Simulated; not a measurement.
# Cs₂HfF₆ seen along its three axes

Cs₂HfF₆ in the trigonal space group P3̄m1, with a = 6.506 Å and c = 5.171 Å. This is the relaxed structure, by PBE.

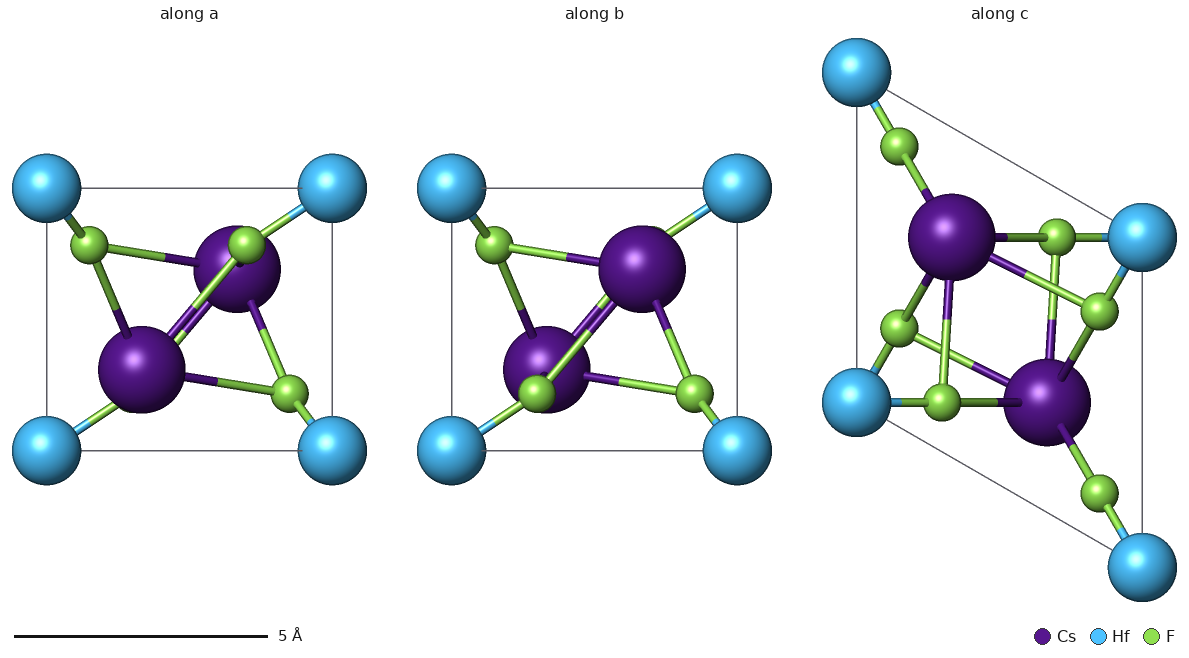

Down c the outline of the cell is a rhombus with angles of 60° and 120°, 6.51 Å on a side. The other two views show the cell's height c = 5.17 Å.

Atoms that lie behind one another merge in such a view: the 16 balls drawn show at 10 places down a, 10 places down b and 12 places down c.

The run says nothing on whether this crystal structure is the stable one.

Measured cost: 37 s on 1 thread of AMD EPYC 9R45 (Zen 5), shared host (cell relaxation, PBE, Cs2HfF6, 9 atoms, k-mesh 5×5×6, cutoff 420 eV).
